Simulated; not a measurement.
**Bands by layer and vacuum level of bilayer T-MnCl2**

How far below the vacuum do the levels of bilayer T-MnCl2 lie, and where along the normal do they sit?

Method: DFT, r2SCAN, plane-wave PAW, default files, scalar-relativistic.

The database entry behind the starting cell has ideal inner coordinates that were not refined, so it need not match the best structure at ambient conditions.

## Step 1: The starting structure

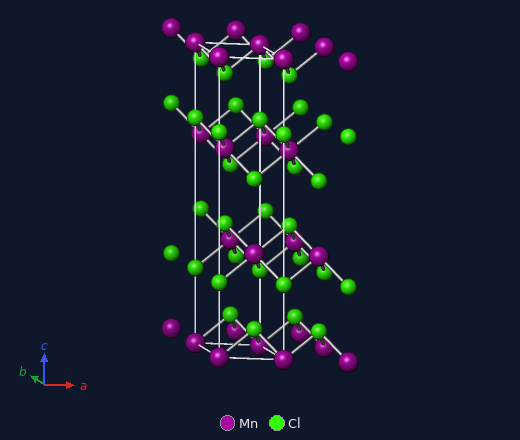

The starting structure, seen slightly off an axis (manganese purple, chlorine green). 2×2×1 cells are drawn. This picture shows the conventional cell, with its axes. Bonds to atoms that aren't drawn are left out. Some periodic images of atoms are drawn too.

Structure file:

```cif
data_structure
_symmetry_space_group_name_H-M 'R-3m:H'
_symmetry_Int_Tables_number 166
_cell_length_a 3.6860
_cell_length_b 3.6860
_cell_length_c 17.4700
_cell_angle_alpha 90.000
_cell_angle_beta 90.000
_cell_angle_gamma 120.000
_cell_volume 205.56
loop_
_atom_site_label
_atom_site_type_symbol
_atom_site_symmetry_multiplicity
_atom_site_Wyckoff_symbol
_atom_site_fract_x
_atom_site_fract_y
_atom_site_fract_z
_atom_site_occupancy
Mn1 Mn 3 a 0.00000 0.00000 0.00000 1
Cl1 Cl 6 c 0.66667 0.33333 0.08333 1
```

## Step 2: The crystal that the slab is cut from

The crystal itself, as given and without relaxation, is the reference for what the surface changes.

The input, input.yaml:

```yaml
crystal:
  lattice:
    - [1.843, 1.0640565461, 5.8233333333]
    - [-1.843, 1.0640565461, 5.8233333333]
    - [0.0, -2.1281130922, 5.8233333333]
  atoms:
    - { symbol: Mn, position: [0.0, 0.0, 0.0], spin: 4.0 }
    - { symbol: Cl, position: [0.75, 0.75, 0.75] }
    - { symbol: Cl, position: [0.25, 0.25, 0.25] }
magnetization:
  spin_polarized: true
kpoints:
  mp_grid: { grid: [10, 10, 10] }
scf:
  occupations: { method: fermi_dirac, width: 0.02 }
  n_extra_bands: 12
hamiltonian:
  xc: r2scan
  pseudopotentials: { kind: paw }
output:
  forces: true
  stress: true
  efg: { contact_densities: true }
  dos:
    projected: true
    de: 0.05
    e_range: [-30, 12]
    nscf_kmesh: { grid: [12, 12, 12] }
```

Launch:

```
$ dft run input.yaml --threads 4 --pin off --max-ram 12288MiB --backend cpu --events-out ev --progress --plain --runs-dir out
```

Numbers of over 12 decimals in the logs are rounded to 6 here.

The log of the run:

```text
basis.fft_grid_basis auto: the FFT boxes are laid along the combinations [[1, 0, -1], [0, 1, -1], [0, 0, 1]] of the cell's own vectors, 3.686, 3.686 and 6.200 Å long. The dense box has 27×27×48 points. Along the cell's own vectors, as sized, it would have 48×48×48, 3.16 times as many. Of the 12 symmetry operations that the crystal satisfies within crystal.symmetry.tolerance (time reversal apart; of a slab, those that [...]
scf.n_extra_bands = 12 over 15 filled bands (N_el = 29.0): the run solves 27 bands
Engine: dft, x86_64-unknown-linux-gnu
Pseudopotentials: kind: paw
Pseudopotential: Mn, paw, valence charge 15, recommended cutoff 500 eV (meta_gga), Mn.paw
Pseudopotential: Cl, paw, valence charge 7, recommended cutoff 500 eV (meta_gga), Cl.paw
Functional definition: r2SCAN
  parameter k0 = 0.174
  parameter k1 = 0.065
  parameter a1 = 4.9479
  exchange = r2scan_x(k0 = k0, k1 = k1, a1 = a1)
  correlation = r2scan_c
Crystal: 3 atoms, lattice volume = 68.519 Å³
Basis set: ecut = 500 eV, 1761 PW (Γ), FFT grids on a1−a3, a2−a3, a3, exchange–correlation on 108×108×192 points (64 copies of the dense FFT grid, shifted against one another)
Bands: 27, of which v1, the nominal top of the filled ones, is band 15 counted from 1 (14 counted from 0)
Symmetry: 12 space group operations
Space group: R-3m (ITA 166), of the structure as read, at distance tolerance 4.1e-5 Å
Magnetic group: BNS 166.97 (UNI 1327), of the structure as read, at distance tolerance 4.1e-5 Å
k-points: 116 of 1000
Non-local potential: Mn, projectors of the file, l = 0: 3, l = 1: 2, l = 2: 3, l = 3: 1
Non-local potential: Cl, projectors of the file, l = 0: 2, l = 1: 2, l = 2: 2
PAW form: soft (Blöchl's): semilocal exchange-correlation on the pseudo side does not see the compensation charge
PAW frozen core: Mn, regenerated for the run's functional (the file was generated under x = pbe(κ = 0.804, μ = 0.219515), c = pbe(β = 0.066725))
PAW frozen core: Cl, regenerated for the run's functional (the file was generated under x = pbe(κ = 0.804, μ = 0.219515), c = pbe(β = 0.066725))
PAW one-centre angular grid: Mn, 590 points (default); XC on 160 Gauss nodes
PAW one-centre angular grid: Cl, 302 points (default); XC on 160 Gauss nodes
Initial density: superposition of atomic densities (chi_scale 0.1, normalization cell, long waves kept (reshape's long-wave potential 0.22 eV rms))
Starting moments: Σ|m| = 4 μB on 1 of 3 sites
Initial wavefunctions: pseudopotential atomic-orbital guess
Functional: x = r2scan, c = r2scan; τ floored in thin density (d = 2e-4 eV/Å³)
SCF iter   1: F=—  HF=-6078.590518 eV  |F-HF|=—  |Δ(HF+E_count)|=         —  Δρ=1.10e-1 (↑1.10e-1 ↓5.31e-2)  dr2=2.21e1  dr2_τ=5.88e-2  dr2_m=8.79e-1  M=4.948 μB ∫|m|=4.948 μB  β_m=1.00  ethr=3.10e-3  ⟨swp⟩=6.0  Hψ=29577  notcnv=0  defer=66
Mixer restart at iter 1: flushing history
preconditioner: auto → Kerker (q_TF=auto, 2.364 Å⁻¹)  [metal: Δε(μ)=0.008 eV  Ē_g=14.145 eV  σ=0.020 eV  W_gap=0.11  n_scr=16 (ndim 8)  ℏωp=20.6 eV  f_vac=0.044  D(μ)=1.95/eV (n_scr^D=16)]
spin=Collinear: Kerker preconditioning applied to the charge; magnetization (m = ρ↑ − ρ↓) channel mixes plain (no charge-response kernel on spin).
SCF iter   2: F=—  HF=-6076.373917 eV  |F-HF|=—  |Δ(HF+E_count)|=    2.22e0  Δρ=3.91e-2 (↑3.91e-2 ↓2.90e-2)  dr2=6.15e0  dr2_τ=3.98e-2  dr2_m=2.53e-2  M=5.000 μB ∫|m|=5.006 μB  β_m=1.00  ethr=3.10e-3  ⟨swp⟩=3.1  Hψ=14722  notcnv=0  defer=1099  κ⁻¹=1.0e0(r=1)
preconditioner: auto → none  [insulator: Δε(μ)=1.156 eV  Ē_g=14.266 eV  σ=0.020 eV  W_gap=1.00  n_scr=16 (ndim 8)  ℏωp=20.6 eV  f_vac=0.035  D(μ)=0.00/eV (n_scr^D=0)  ε∞_Penn≈3.1]
SCF iter   3: F=—  HF=-6075.455699 eV  |F-HF|=—  |Δ(HF+E_count)|=   9.18e-1  Δρ=1.24e-2 (↑1.24e-2 ↓9.59e-3)  dr2=1.89e-1  dr2_τ=4.36e-3  dr2_m=1.78e-2  M=5.000 μB ∫|m|=5.011 μB  β_m=1.00  ethr=3.10e-3  ⟨swp⟩=3.2  Hψ=13716  notcnv=0  defer=1131  κ⁻¹=5.3e-2(r=2)
SCF iter   4: F=—  HF=-6075.537844 eV  |F-HF|=—  |Δ(HF+E_count)|=         —  Δρ=7.38e-3 (↑5.33e-3 ↓7.38e-3)  dr2=4.18e-2  dr2_τ=1.68e-3  dr2_m=5.32e-3  M=5.000 μB ∫|m|=5.003 μB  β_m=1.00  ethr=6.53e-4  ⟨swp⟩=2.2  Hψ=11810  notcnv=0  defer=1368
Mixer restart at iter 4: flushing history
SCF iter   5: F=—  HF=-6075.630525 eV  |F-HF|=—  |Δ(HF+E_count)|=   9.27e-2  Δρ=4.81e-3 (↑3.55e-3 ↓4.81e-3)  dr2=1.70e-2  dr2_τ=6.88e-4  dr2_m=7.73e-4  M=5.000 μB ∫|m|=5.002 μB  β_m=1.00  ethr=1.44e-4  ⟨swp⟩=2.0  Hψ=8878  notcnv=0  defer=1368  κ⁻¹=1.0e0(r=1)
SCF iter   6: F=—  HF=-6075.728407 eV  |F-HF|=—  |Δ(HF+E_count)|=   9.79e-2  Δρ=2.96e-3 (↑2.06e-3 ↓2.96e-3)  dr2=7.99e-3  dr2_τ=2.13e-4  dr2_m=3.20e-4  M=5.000 μB ∫|m|=5.001 μB  β_m=1.00  ethr=5.87e-5  ⟨swp⟩=2.0  Hψ=10938  notcnv=0  defer=1372  κ⁻¹=9.3e-2(r=2)
SCF iter   7: F=—  HF=-6075.813621 eV  |F-HF|=—  |Δ(HF+E_count)|=   8.52e-2  Δρ=9.88e-4 (↑8.25e-4 ↓9.88e-4)  dr2=1.94e-3  dr2_τ=1.58e-5  dr2_m=1.32e-5  M=5.000 μB ∫|m|=5.001 μB  β_m=1.00  ethr=2.76e-5  ⟨swp⟩=2.5  Hψ=11320  notcnv=0  defer=1372  κ⁻¹=1.4e-2(r=3)
SCF iter   8: F=—  HF=-6075.833253 eV  |F-HF|=—  |Δ(HF+E_count)|=   1.96e-2  Δρ=5.04e-4 (↑3.82e-4 ↓5.04e-4)  dr2=3.88e-4  dr2_τ=4.31e-6  dr2_m=8.11e-6  M=5.000 μB ∫|m|=5.001 μB  β_m=1.00  ethr=6.70e-6  ⟨swp⟩=2.0  Hψ=11365  notcnv=0  defer=1372  κ⁻¹=3.7e-3(r=4)
SCF iter   9: F=—  HF=-6075.836554 eV  |F-HF|=—  |Δ(HF+E_count)|=   3.30e-3  Δρ=2.05e-4 (↑1.86e-4 ↓2.05e-4)  dr2=6.50e-5  dr2_τ=9.37e-7  dr2_m=2.04e-6  M=5.000 μB ∫|m|=5.001 μB  β_m=1.00  ethr=1.34e-6  ⟨swp⟩=2.0  Hψ=11566  notcnv=0  defer=1372  κ⁻¹=1.3e-3(r=5)
SCF iter  10: F=—  HF=-6075.836765 eV  |F-HF|=—  |Δ(HF+E_count)|=   2.12e-4  Δρ=4.77e-5 (↑4.77e-5 ↓4.55e-5)  dr2=2.60e-6  dr2_τ=7.10e-8  dr2_m=1.36e-7  M=5.000 μB ∫|m|=5.001 μB  β_m=1.00  ethr=2.24e-7  ⟨swp⟩=2.0  Hψ=8812  notcnv=0  defer=1372  κ⁻¹=6.1e-5(r=6)
SCF iter  11: F=—  HF=-6075.836765 eV  |F-HF|=—  |Δ(HF+E_count)|=   2.00e-7  Δρ=2.62e-5 (↑1.70e-5 ↓2.62e-5)  dr2=6.59e-7  dr2_τ=1.87e-8  dr2_m=2.20e-8  M=5.000 μB ∫|m|=5.001 μB  β_m=1.00  ethr=8.95e-9  ⟨swp⟩=2.0  Hψ=9622  notcnv=0  defer=1372  κ⁻¹=1.4e-5(r=7)
SCF iter  12: F=—  HF=-6075.836768 eV  |F-HF|=—  |Δ(HF+E_count)|=   3.11e-6  Δρ=7.52e-6 (↑7.52e-6 ↓6.36e-6)  dr2=7.81e-8  dr2_τ=1.19e-9  dr2_m=8.09e-10  M=5.000 μB ∫|m|=5.001 μB  β_m=1.00  ethr=2.27e-9  ⟨swp⟩=2.4  Hψ=9880  notcnv=0  defer=1372  κ⁻¹=1.9e-6(r=8)
SCF iter  13: F=—  HF=-6075.836769 eV  |F-HF|=—  |Δ(HF+E_count)|=   8.35e-7  Δρ=4.57e-6 (↑4.57e-6 ↓3.09e-6)  dr2=2.42e-8  dr2_τ=3.67e-10  dr2_m=6.14e-10  M=5.000 μB ∫|m|=5.001 μB  β_m=1.00  ethr=2.69e-10  ⟨swp⟩=2.0  Hψ=9593  notcnv=0  defer=1372  κ⁻¹=5.4e-7(r=8)
SCF iter  14: F=—  HF=-6075.836769 eV  |F-HF|=—  |Δ(HF+E_count)|=   3.42e-7  Δρ=1.40e-6 (↑1.40e-6 ↓1.04e-6)  dr2=2.76e-9  dr2_τ=6.21e-11  dr2_m=9.76e-11  M=5.000 μB ∫|m|=5.001 μB  β_m=1.00  ethr=8.36e-11  ⟨swp⟩=2.0  Hψ=9628  notcnv=0  defer=1372  κ⁻¹=6.6e-8(r=8)
SCF iter  15: F=-6075.836769 eV  HF=-6075.836769 eV  |F-HF|=5.69e-10  |Δ(HF+E_count)|=   1.31e-9  Δρ=6.68e-7 (↑5.23e-7 ↓6.68e-7)  dr2=1.50e-9  dr2_τ=1.29e-11  dr2_m=1.32e-11  M=5.000 μB ∫|m|=5.001 μB  ethr=9.51e-12  ⟨swp⟩=7.6  Hψ=33193  notcnv=0
SCF 1 converged in 15 iterations: F = -6075.836769 eV  dr2 = 1.50e-9
  greatest PAW one-centre occupation: 1.006 electrons in one spin orbital (limit 2), on the Mn atom at site 0 (counted from 0), in its partial waves of l = 1
this state was not tested for a lower state beside it, because the mixer in use, unlike msr1, does not test its closes by its own steps (another_mixer; see scf.mixing.algorithm and scf.lower_state_search)
NSCF: frozen V_eff on 189 k-points
SCF converged after 15 iterations
Magnetization: 5.0000 μB (17.0000 up, 12.0000 down)
Absolute magnetization: 5.0012 μB (∫|ρ↑−ρ↓|, with the PAW one-centre terms)
Spin contamination: 0.0069 ħ² per cell (⟨S²⟩ above its minimum at these occupations)
Per-site moments (μB) at R_I (Å): [(4.495144, 1.063604), (0.095176, 1.063604), (0.095176, 1.063604)]
Free energy (F): -6075.836769 eV
Harris-Foulkes:  -6075.836769 eV  (|F-HF|=5.69e-10)
Internal energy: -6075.836769 eV  (E = F + TS)
E sigma→0 (E₀):  -6075.836769 eV
Fermi energy:    5.668711 eV
--- Per-component energies (eV) ---
  E_band       = -434.682205
  E_kinetic    = 618.454297
  E_local      = -3515.631076  (includes V_loc(G=0)·N_el)
  E_nonlocal   = 314.138316
  E_hartree    = 1434.386113
  E_xc         = -313.897849
  E_vxc        = -424.516978  (∫ρ·V_xc dr)
  E_paw        = -2653.232867  (= ΣΔE_a)
  E_vpaw       = -320.574196  (= ΣTr[D̂ρ^β])
  E_aug_tail   = 0.000070  (compensation charges beyond the density's cutoff)
  E_vtau       = 24.673423  (kinetic-family band-sum trace: ∫τ·v_τ [+ j·A + Jᵃ·Aᵃ] dr)
  E_ewald      = -1959.497915
  E_core_change = -0.555857  (= ΣΔE_core)
  E_smearing   = -0.000000  (= −TS)
  E_closure    = -0.000000  (closes the sum)
  Σ components = -6075.836769   (vs F -6075.836769, Δ=0.00e0)
--- Forces (eV/Å), atoms counted from 1 ---
  atom   1  Mn    -0.00000000     0.00000000     0.00000000
  atom   2  Cl     0.00000000    -0.00000000    -0.56335949
  atom   3  Cl     0.00000000     0.00000000     0.56335949
  max |Σ_I F_I| component: 3.29e-32 eV/Å
--- Stress (GPa, compression-positive) ---
       -1.280749       0.000000       0.000000
        0.000000      -1.280749      -0.000000
        0.000000      -0.000000      -2.186376
  P = ⅓ Tr σ = -1.5826 GPa (-15.826 kbar)
--- PAW observables at the nuclei: V_zz in 10²¹ V/m², potentials from the cell's mean, atoms counted from 1 ---
  atom   1  Mn V_zz =    +0.284454   η = 0.0000   by run symmetry: allowed
            electrostatic potential = -3024.186450 V   contact ρ = 87686.316335 e/Å³   contact ρ_s (e/Å³): all electrons -3.123096, valence +7.156518
  atom   2  Cl V_zz =    -1.201878   η = 0.0000   by run symmetry: allowed
            electrostatic potential = -1773.830149 V   contact ρ = 24061.529763 e/Å³   contact ρ_s (e/Å³): all electrons +1.309584, valence +1.224898
  atom   3  Cl V_zz =    -1.201878   η = 0.0000   by run symmetry: allowed
            electrostatic potential = -1773.830149 V   contact ρ = 24061.529763 e/Å³   contact ρ_s (e/Å³): all electrons +1.309584, valence +1.224898
--- Band table (eV; the first three rows and the last of 232) ---
  k-point 0 ↑: bands = [... 11 lower, 2.4302, 2.5442, 2.5442, 2.7904, 4.1332, 4.1332, 8.2999, 10.3034, ... 8 higher]
  k-point 1 ↑: bands = [... 11 lower, 2.2627, 2.5977, 2.6348, 2.7378, 4.0154, 4.0883, 8.6821, 10.6933, ... 8 higher]
  k-point 2 ↑: bands = [... 11 lower, 2.1727, 2.3373, 2.6983, 2.7136, 3.8598, 4.0064, 9.5063, 11.4423, ... 8 higher]
  k-point 115 ↓: bands = [... 11 lower, 2.5620, 7.6534, 7.6534, 7.7539, 8.5759, 8.5759, 10.8726, 11.0926, ... 8 higher]
```

Wall time 15 s (4 threads of Intel Xeon 6975P-C (Granite Rapids), shared host); peak memory 0.93 GiB.

This step gave:

```yaml
free_energy: -6075.8368 eV
fermi_energy: 5.669 eV
magnetization: 5.000 μB
absolute_magnetization: 5.001 μB
site_moments: 4.495, 0.09518, 0.09518 μB
symmetry_operations: 12
pressure: -1.583 GPa
gap_on_the_k_mesh: 2.865 eV
zero_of_energy: valence-band maximum
share_of_occupied_states_in_no_projected_shell: 0.0065 of the occupied states in the window
```

Maxima picked by a test of local sharpness, so broad peaks and shoulders can be missing; peaks within 0.45 eV of a curve's cut are left out. Valence peaks, by row:

```
photon energy (eV)  binding energy (eV)  height (% of the maximum within 13 eV)  main shell  its share (%)
              21.2                3.804                                   80.91       Cl 3p          84.07
              21.2                2.354                                     100       Cl 3p          84.16
              21.2               0.2541                                   40.54       Cl 3p          66.52
               100                 14.9                                   23.48       Cl 3s          90.53
               100                3.704                                   55.97       Mn 3d          65.31
               100                1.904                                     100       Mn 3d          82.89
               100               0.3041                                   44.45       Mn 3d          82.33
               150                 14.9                                    29.3       Cl 3s          92.56
               150                3.704                                   58.93       Mn 3d          58.85
               150                1.904                                     100       Mn 3d          78.63
               150               0.3041                                   44.53       Mn 3d          77.97
              1487                14.95                                   241.1       Cl 3s          98.76
              1487                3.804                                    82.9       Cl 3p          75.18
              1487                2.204                                     100       Cl 3p          70.89
              1487               0.3041                                   42.99       Cl 3p          57.17
              9252                14.95                                    1189       Cl 3s          98.95
              9252                4.004                                     100       Cl 3p          65.77
              9252                2.454                                   96.08       Cl 3p          87.62
              9252               0.3041                                    35.2       Cl 3p          74.45
```

The spectra weight each projected shell by its atomic cross section (Dirac–Hartree–Slater) and angular factor, for unpolarised light with the analyser at 45° from the beam. Broadening, on top of any smearing of the DOS itself: a Gaussian of 0.6 eV and a Lorentzian of 0.1 eV plus 0 times the binding energy (full widths), Fermi edge at 300 K. Curves are cut 10 eV under the photon energy, above any shell that the free atom's threshold puts out of reach, or at the lower edge of the window: 11.2 eV at 21.2 eV, 17.2 eV at 100 eV, 17.2 eV at 150 eV, 17.2 eV at 1486.7 eV and 17.2 eV at 9251.7 eV. Dipole terms alone, which is rough above 3 keV; no background, satellites or final-state effects.

Share of each shell in the spectrum's area (%), by photon energy:

```
shell  21.2 eV  100 eV  150 eV  1486.7 eV  9251.7 eV
Mn 4s      0.0     0.2     0.2        1.2        3.4
Mn 3d     20.7    65.3    58.8       15.4        1.6
Cl 3s      0.0     7.6     9.1       41.5       78.0
Cl 3p     79.3    26.9    31.9       41.8       16.9
```

Cross sections used, in Mb an electron:

```
shell  21.2 eV  100 eV  150 eV  1486.7 eV  9251.7 eV
Mn 4s    0.060   0.025   0.014     3.0e-4     4.9e-6
Mn 3d      1.2    0.71    0.32     2.8e-4     1.6e-7
Cl 3s        -    0.13   0.079     0.0012     1.4e-5
Cl 3p      2.7    0.15   0.088     3.8e-4     8.2e-7
```

This run is spin-polarised, with a net moment of 5.00 μB a cell.

(Continued in part 2 of 4.)

[Logs are printed without paths, hosts, clocks, repeated set-up lines and the standing remarks that a program may print on its own settings, such as how far it seeks lower states.]

[Hosts, paths, dates, database ids (printed as entryN), source tags and the programs' standing remarks are cut or masked in the printed files.]

[Maps of the electrostatic potential energy from the program leave out the sawtooth potential of an applied field or a dipole correction, so their vacuum need not be flat; work functions include it.]
